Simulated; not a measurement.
## The vacancy V_Ga in GaN (F-43m) at charge −2

One charge state (−2) of a vacancy in GaN (F-43m), run in a cell of 54 host atoms with 1 Ga taken out.

Main program and level: unnamed code; plane-wave PAW DFT, r2SCAN and HSE06; relaxation and single points of a defect supercell at fixed charge in a uniform background.

### Step 1. Set-up

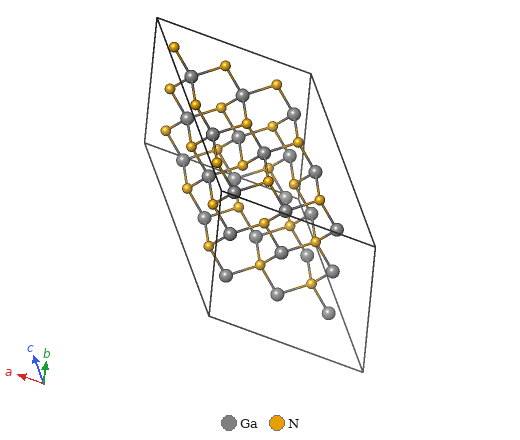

The starting structure, seen from a free direction (gallium grey, nitrogen orange).

The cell holds 53 atoms: 26 Ga and 27 N. Its edges and angles: a = 9.542 Å, b = 9.542 Å, c = 9.542 Å, α = 60.0°, β = 60.0°, γ = 60.0°. It derives from GaN (space group F-43m). Nearest the centre at fractional (0.333, 0.667, 0.667): N34 at 1.95 Å, N30 at 1.95 Å, N18 at 1.95 Å, N35 at 1.95 Å, Ga17 at 3.18 Å, Ga5 at 3.18 Å, Ga13 at 3.18 Å, Ga23 at 3.18 Å. The cell carries charge −2.

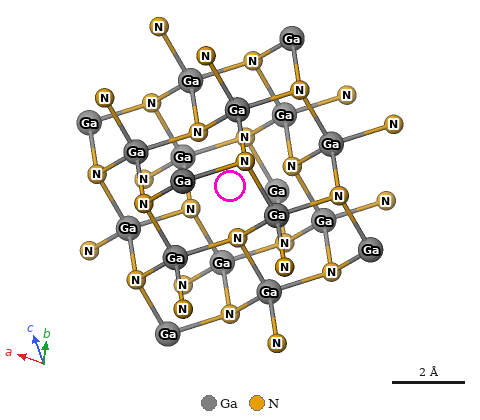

The atoms within 5 Å of the centre. A ring marks the centre wherever it is empty.

Structure file:

```xyz
53
Lattice="0.0000 6.7473 6.7473 6.7473 0.0000 6.7473 6.7473 6.7473 0.0000" Properties=species:S:1:pos:R:3 pbc="T T T"
Ga    0.0000    0.0000    0.0000
N     1.1245    1.1245    1.1245
Ga    2.2491    2.2491    0.0000
N     3.3736    3.3736    1.1245
Ga    4.4982    4.4982    0.0000
N     5.6227    5.6227    1.1245
Ga    2.2491    0.0000    2.2491
N     3.3736    1.1245    3.3736
Ga    4.4981    2.2491    2.2491
N     5.6228    3.3736    3.3736
Ga    6.7473    4.4982    2.2491
N     7.8719    5.6227    3.3736
Ga    4.4982    0.0000    4.4982
N     5.6227    1.1245    5.6227
Ga    6.7473    2.2491    4.4982
N     7.8719    3.3736    5.6227
Ga    8.9964    4.4982    4.4982
N    10.1209    5.6227    5.6227
Ga    0.0000    2.2491    2.2491
N     1.1245    3.3736    3.3736
Ga    2.2491    4.4981    2.2491
N     3.3736    5.6228    3.3736
Ga    4.4982    6.7473    2.2491
N     5.6227    7.8719    3.3736
Ga    2.2491    2.2491    4.4981
N     3.3736    3.3736    5.6228
Ga    4.4981    4.4981    4.4981
N     5.6228    5.6228    5.6228
Ga    6.7473    6.7473    4.4981
N     7.8719    7.8719    5.6228
Ga    4.4982    2.2491    6.7473
N     5.6227    3.3736    7.8719
Ga    6.7473    4.4981    6.7473
N     7.8719    5.6228    7.8719
N    10.1209    7.8719    7.8719
Ga    0.0000    4.4982    4.4982
N     1.1245    5.6227    5.6227
Ga    2.2491    6.7473    4.4982
N     3.3736    7.8719    5.6227
Ga    4.4982    8.9964    4.4982
N     5.6227   10.1209    5.6227
Ga    2.2491    4.4982    6.7473
N     3.3736    5.6227    7.8719
Ga    4.4981    6.7473    6.7473
N     5.6228    7.8719    7.8719
Ga    6.7473    8.9964    6.7473
N     7.8719   10.1209    7.8719
Ga    4.4982    4.4982    8.9964
N     5.6227    5.6227   10.1209
Ga    6.7473    6.7473    8.9964
N     7.8719    7.8719   10.1209
Ga    8.9964    8.9964    8.9964
N    10.1209   10.1209   10.1209
```

Screening for the image-charge correction: ε∞ = 6.00, ε0 = 10.56, computed on the host (DFPT, PBEsol).

The cell's shortest repeat is 9.5 Å.

Spin is on, and the cell's moment is fixed at 1 μB.

### Step 2. Relaxation, r2SCAN

Random displacements of about 0.05 Å break the site symmetry at the start, so that the relaxation can reach a distorted minimum if there is one. Forces are taken on a 2×2×2 shifted mesh. The cell holds 2 electrons more than the neutral one, with a uniform background that keeps it neutral on the whole. The electron count is odd, so at least one spin is unpaired; this run locks the moment at 1 μB.

A first try with fixed occupations did not converge (111 cycles in all, 12 s). This run has a Fermi–Dirac width of 0.01 eV.

File qm2_M1.relax_smeared/input.yaml:

```yaml
crystal:
  lattice:
    - [0.0, 2.24909695, 2.24909695]
    - [2.24909695, 0.0, 2.24909695]
    - [2.24909695, 2.24909695, 0.0]
  atoms:
    - { symbol: Ga, position: [0.0, 0.0, 0.0] }
    - { symbol: "N", position: [0.25, 0.25, 0.25] }
  supercell: [3, 3, 3]
  defects: [{ vacancy: 34 }]
total_charge: -2
basis:
  ecutwfc: 500
  xc_grid: 2
hamiltonian:
  xc: r2scan
  pseudopotentials: { kind: paw, paw: { folder: soft_1 } }
kpoints:
  mp_grid: { grid: [2, 2, 2], shift: [0.5, 0.5, 0.5] }
magnetization:
  spin_polarized: true
  initial_magnetization: 1
  spin_locking: { lock_magnetization: hard }
scf:
  occupations: { method: fermi_dirac, width: 0.01 }
  max_iter: 60
output:
  forces: true
  charged_corrections:
    epsilon: 6.0
    static_epsilon: 10.56
    defect_position: [0.333333, 0.666667, 0.666667]
relax:
  f_tol: 0.02
  max_steps: 60
  random_displacement: { amplitude: 0.05, seed: 1284 }
checkpoint:
  write: "../qm2_M1.relax_smeared.run"
  compress: false
  write_wavefunctions: true
  write_every: 100000
```

Started as:

```sh
> dft run input.yaml --threads 32 --pin off --max-ram 84787MiB --backend cuda --events-out ev --progress --plain --runs-dir out --max-vram 78GiB
```

Numbers of over 12 decimals in the logs are rounded to 6 here.

What it wrote:

```text
[... repeated set-up lines and file paths are left out, and long positions are rounded to six places ...]
Warning: This run holds its total moment fixed (magnetization.spin_locking.lock_magnetization: hard) and mixes its density by anderson or broyden (scf.mixing.algorithm, typed or taken by auto). [...]
Engine: dft, aarch64-unknown-linux-gnu
Pseudopotentials: kind: paw
Pseudopotential: Ga, paw, valence charge 13, recommended cutoff 500 eV (meta_gga), soft_1/Ga.paw
Pseudopotential: N, paw, valence charge 5, recommended cutoff 500 eV (meta_gga), soft_1/N.paw
Functional definition: r2SCAN
  parameter k0 = 0.174
  parameter k1 = 0.065
  parameter a1 = 4.9479
  exchange = r2scan_x(k0 = k0, k1 = k1, a1 = a1)
  correlation = r2scan_c
[...]
Crystal: 53 atoms, lattice volume = 614.353 Å³
Basis set: ecut = 500 eV, 15593 PW (Γ), exchange–correlation on 144×144×144 points (8 copies of the dense FFT grid, shifted against one another)
Bands: 291, of which v1, the nominal top of the filled ones, is band 238 counted from 1 (237 counted from 0)
Symmetry: 1 space group operations
k-points: 4 of 8 (time reversal used)
Non-local potential: Ga, projectors of the file, l = 0: 2, l = 1: 2, l = 2: 3, l = 3: 1
Non-local potential: N, projectors of the file, l = 0: 2, l = 1: 2, l = 2: 1
PAW form: soft (Blöchl's): semilocal exchange-correlation on the pseudo side does not see the compensation charge
PAW frozen core: Ga, regenerated for the run's functional (the file was generated under x = pbe(κ = 0.804, μ = 0.219515), c = pbe(β = 0.066725))
PAW frozen core: N, regenerated for the run's functional (the file was generated under x = pbe(κ = 0.804, μ = 0.219515), c = pbe(β = 0.066725))
PAW one-centre angular grid: Ga, 590 points (default); XC on 160 Gauss nodes
PAW one-centre angular grid: N, 302 points (default); XC on 160 Gauss nodes
Initial density: superposition of atomic densities (chi_scale 0.1, normalization cell, long waves kept (reshape's long-wave potential 0.20 eV rms))
Starting moments: Σ|m| = 1 μB on 53 of 53 sites
Initial wavefunctions: pseudopotential atomic-orbital guess
[...]
Functional: x = r2scan, c = r2scan; τ floored in thin density (d = 2e-4 eV/Å³)
SCF iter   1: F=—  HF=-108951.514129 eV  |Δ(HF+E_count)|=         —  Δρ=5.25e-2 (↑5.11e-2 ↓5.25e-2)  dr2=5.89e1  dr2_τ=1.90e0  dr2_m=2.72e-1  M=1.000 μB ∫|m|=1.074 μB  Hψ=7434
preconditioner: auto → Resta (q_TF=auto, 2.614 Å⁻¹)  ε∞=4.5  [insulator: Δε(μ)=0.086 eV  Ē_g=17.332 eV  σ=0.010 eV  W_gap=0.97  n_scr=168 (ndim 8)  ℏωp=32.7 eV  f_vac=0.001  D(μ)=0.75/eV (n_scr^D=0)  ε∞_Penn≈4.5]
spin=Collinear: Resta preconditioning applied to the charge; magnetization (m = ρ↑ − ρ↓) channel mixes plain (no charge-response kernel on spin).
SCF iter   2: F=—  HF=-108943.387498 eV  |Δ(HF+E_count)|=    8.13e0  Δρ=3.31e-2 (↑3.31e-2 ↓3.30e-2)  dr2=2.11e1  dr2_τ=9.12e-2  dr2_m=1.73e-2  M=1.000 μB ∫|m|=1.217 μB  Hψ=4159  κ⁻¹=1.0e0(r=1)
[...]
SCF iter  20: F=-108942.916064 eV  HF=-108942.916065 eV  |Δ(HF+E_count)|=   1.25e-6  Δρ=7.49e-6 (↑3.76e-6 ↓7.49e-6)  dr2=6.44e-7  dr2_τ=7.87e-9  dr2_m=6.49e-8  M=1.000 μB ∫|m|=1.262 μB  Hψ=5975
SCF 1 converged in 20 iterations: F = -108942.916064 eV  dr2 = 6.44e-7
  greatest PAW one-centre occupation: 0.995 electrons in one spin orbital (limit 2), on the Ga atom at site 28 (counted from 0), in its partial waves of l = 2
relax step   1: F+E_penalty+E_count = -108942.91606438 eV  Δ(F+E_penalty+E_count) = +0.000e0 eV  max|allowed force component| = 1.981e0 eV/Å  Δτ_max = 0.0000 Å  (20 SCF iters, dr2 threshold 1.00e-5 eV, accepted)
[...]
Starting moments: Σ|m| = 1 μB on 53 of 53 sites; this step starts from the density that it was given
[...]
SCF 2 converged in 15 iterations: F = -108944.448777 eV  dr2 = 3.65e-6
[...]
SCF 3 converged in 14 iterations: F = -108944.881110 eV  dr2 = 4.86e-6
[...]
SCF 4 converged in 14 iterations: F = -108944.876832 eV  dr2 = 4.82e-7
[...]
SCF 5 converged in 25 iterations: F = -108944.896815 eV  dr2 = 2.47e-8
[...]
SCF 6 converged in 18 iterations: F = -108944.895669 eV  dr2 = 2.27e-9
[...]
SCF 7 converged in 14 iterations: F = -108944.899423 eV  dr2 = 1.35e-8
[...]
SCF 8 converged in 39 iterations: F = -108944.899813 eV  dr2 = 6.20e-8
[...]
SCF 9 converged in 23 iterations: F = -108944.900828 eV  dr2 = 3.29e-7
[...]
SCF 10 converged in 10 iterations: F = -108944.900828 eV  dr2 = 1.54e-9
[...]
SCF 11 converged in 2 iterations: F = -108944.900828 eV  dr2 = 2.01e-9
[...]
NSCF: frozen V_eff on 4 k-points
the band table was solved once a step of the walk had ended and its energy, with any forces and stress, was formed, with the checks that follow a solve (7733 applications of the Hamiltonian). They found nothing against the state; [...]
SCF converged after 2 iterations
Stability not checked: this state was not tested for a lower state beside it, because the mixer in use, unlike msr1, does not test its closes by its own steps (another_mixer; see scf.mixing.algorithm and scf.lower_state_search)
Magnetization: 1.0000 μB (238.0000 up, 237.0000 down)
Absolute magnetization: 1.2422 μB (∫|ρ↑−ρ↓|, with the PAW one-centre terms)
Spin contamination: 0.0095 ħ² per cell (⟨S²⟩ above its minimum at these occupations)
Per-site moments (μB) at R_I (Å): [(1.2162904749709039e-5, 0.801779), (0.00012156, 0.805892), (3.4041442079392605e-5, 0.802094), [... 6 left out ...]
Free energy (F): -108944.900828 eV
Harris-Foulkes:  -108944.900828 eV  (|F-HF|=1.47e-9)
Internal energy: -108944.895883 eV  (E = F + TS)
E sigma→0 (E₀):  -108944.898356 eV
Entropy (-TS):   -0.004945 eV (-0.093 meV/atom)
Fermi energy:    10.031916 (↑ 10.820013, ↓ 10.031916) eV
--- Per-component energies (eV) ---
  E_band       = -586.444514
  E_kinetic    = 6404.223154
  E_local      = -38520.685486  (includes V_loc(G=0)·N_el)
  E_nonlocal   = -1341.674721
  E_hartree    = 24093.910813
  E_xc         = -3088.719900
  E_vxc        = -3750.066739  (∫ρ·V_xc dr)
  E_paw        = -55805.046450  (= ΣΔE_a)
  E_vpaw       = -11771.863721  (= ΣTr[D̂ρ^β])
  E_aug_tail   = 0.000520  (compensation charges beyond the density's cutoff)
  E_vtau       = 205.800515  (kinetic-family band-sum trace: ∫τ·v_τ [+ j·A + Jᵃ·Aᵃ] dr)
  E_ewald      = -40669.125865
  E_core_change = -17.777948  (= ΣΔE_core)
  E_smearing   = -0.004945  (= −TS)
  E_closure    = 0.000000  (closes the sum)
  E_deformation_potential = -35.190855  (in the stress; not in F)
  Σ components = -108944.900828   (vs F -108944.900828, Δ=0.00e0)
--- Forces (eV/Å), atoms counted from 1 ---
  atom   1  Ga    -0.00030481     0.00164989     0.00062782
  atom   2  N      0.00404133    -0.00422909    -0.00329969
  [... 2 atoms left out ...]
  atom   5  Ga    -0.00303855    -0.00127946    -0.01481746
  [... 1 atom left out ...]
  [... 47 more lines of this table ...]
  max |Σ_I F_I| component: 5.84e-3 eV/Å
--- Charged-cell corrections in eV (Makov–Payne, q = -2.000 e, ε = 10.560) ---
  F (periodic)     = -108944.900828  (uncorrected; the corrections below are reported, never added to it)
  E_corr1          = +0.926584  (monopole, q²α_M/2εL)
  F Makov-Payne    = -108943.974244  (F + E_corr1; no measured alignment; for a localised charge, not one spread in a band: unchecked)
  no potential alignment in this run, which stands beside a crystal: run the host's input off dft write-host-input, and read the two finished runs by dft place-levels (neither reads a slab, a wire or a sheet, whose cell leaves a vacuum)
--- Band table (eV; the first three rows and the last of 8) ---
  k-point 0 ↑: bands = ["-7.7417", "-7.2834", "-7.1260", "-7.1057", "-7.1049", "-6.9889", "-6.9873", "-6.9656", "-6.9309", "-6.9295", [... rest cut ...]
  k-point 1 ↑: bands = ["-7.5759", "-7.3915", "-7.2752", "-7.1638", "-7.1046", "-7.0114", "-6.9640", "-6.9493", "-6.9031", "-6.8891", [... rest cut ...]
--- Relaxed structure (10 steps of the walk, 8 accepted, 0 SCFs on fresh bases) ---
  F+E_penalty+E_count = -108944.90082815 eV   max|allowed force component| = 1.478e-2 eV/Å
  atoms:
    - { symbol: Ga, position: [0.001086, -0.000922, -3.793890866317995e-5] }
    - { symbol: N, position: [0.083569, 0.083323, 0.084229] }
    [... 2 atoms left out ...]
    - { symbol: Ga, position: [0.003726, -0.004387, 0.668227] }
    [... 1 atom left out ...]
  [... 47 more lines of this table ...]
```

The job ended after 29 s (1 × NVIDIA GB200 with 32 threads of Arm Neoverse V2, shared host; peak memory 3.5 GiB; 2.4 min of CPU time).

Relaxation path:

| step | energy less that of the first step (eV) | largest force component (eV/Å) |
| --- | --- | --- |
| 1 | 0.0000 | 1.9814 |
| 2 | -1.5327 | 0.9406 |
| 3 | -1.9650 | 0.1817 |
| 4 | -1.9608 | 0.2925 |
| 5 | -1.9808 | 0.0695 |
| 6 | -1.9796 | 0.2020 |
| 7 | -1.9834 | 0.0383 |
| 8 | -1.9837 | 0.0731 |
| 9 | -1.9848 | 0.0145 |
| 10 | -1.9848 | 0.0148 |

Relaxation steps 4, 6 were tried and not accepted.

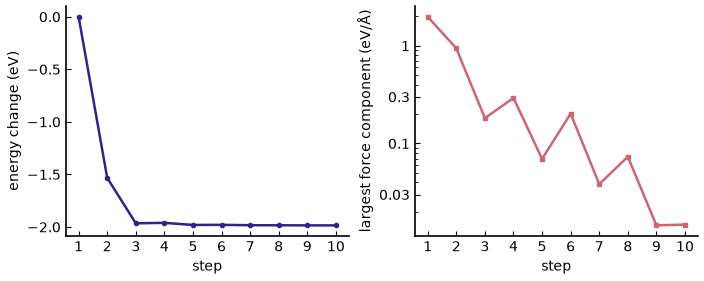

Energy and largest force along the relaxation.

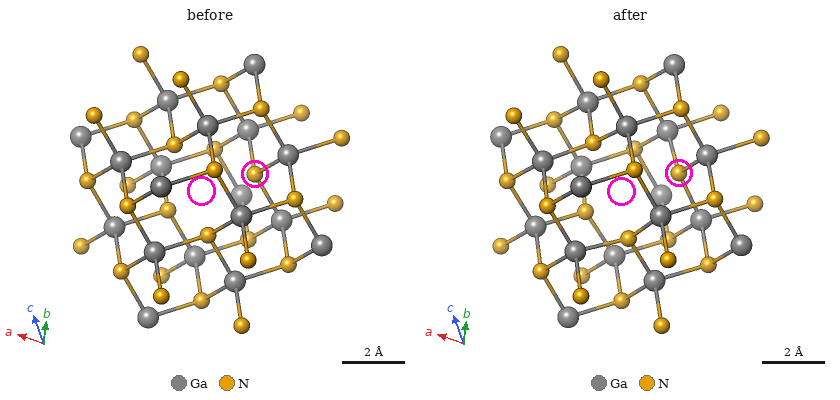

Before and after: the atoms that start within 5 Å of the centre. N18, which moves most, is ringed if it is among them. A ring with no atom in it marks the empty centre.

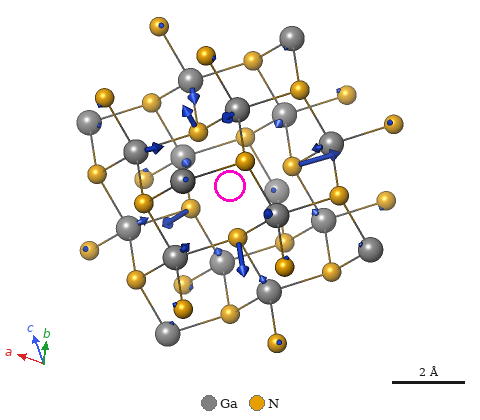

Displacements in the relaxation from the typed sites near the centre, exaggerated, the mean shift taken out; the longest in the cell stands for 0.15 Å. A ring marks the centre wherever it is empty.

The atoms that moved most (Å, from the sites as typed, ahead of the random displacement, the mean shift of all atoms taken out):

| atom | dx | dy | dz | length |
| --- | --- | --- | --- | --- |
| N18 | 0.082 | -0.087 | -0.087 | 0.148 |
| N30 | -0.084 | 0.080 | -0.084 | 0.144 |
| N34 | -0.084 | -0.083 | 0.078 | 0.142 |
| N35 | 0.051 | 0.050 | 0.050 | 0.087 |
| Ga52 | 0.032 | -0.041 | -0.041 | 0.066 |
| Ga31 | -0.041 | -0.040 | 0.033 | 0.066 |
| Ga23 | -0.041 | 0.032 | -0.040 | 0.066 |
| Ga21 | -0.008 | 0.032 | -0.025 | 0.041 |

The largest force component ends at 0.0148 eV/Å, within the tolerance of 0.02 eV/Å. The energy fell by 1.98 eV, counted from the randomly displaced start.

Neighbours of the ideal centre at the end:

| atom | distance (Å) |
| --- | --- |
| N35 | 2.041 |
| N34 | 2.083 |
| N30 | 2.092 |
| N18 | 2.095 |
| Ga52 | 3.127 |
| Ga23 | 3.127 |
| Ga31 | 3.131 |
| Ga21 | 3.136 |
| Ga50 | 3.137 |
| Ga46 | 3.142 |
| Ga5 | 3.142 |
| Ga33 | 3.146 |
| Ga25 | 3.147 |
| Ga13 | 3.147 |
| Ga29 | 3.150 |
| Ga17 | 3.152 |

[end of part 1 of 2]

[Logs are printed without paths, hosts, clocks, repeated set-up lines and the standing remarks that a program may print on its own settings, such as how far it seeks lower states.]

[Hosts, paths, dates, database ids (printed as entryN), source tags and the programs' standing remarks are cut or masked in the printed files.]

[A defect's name tells the site on which it was built; relaxed atoms can leave that site.]

[For some hosts the program warned that the k-mesh of the response run may be too coarse for force constants and the static dielectric constant; such warnings are not shown here.]
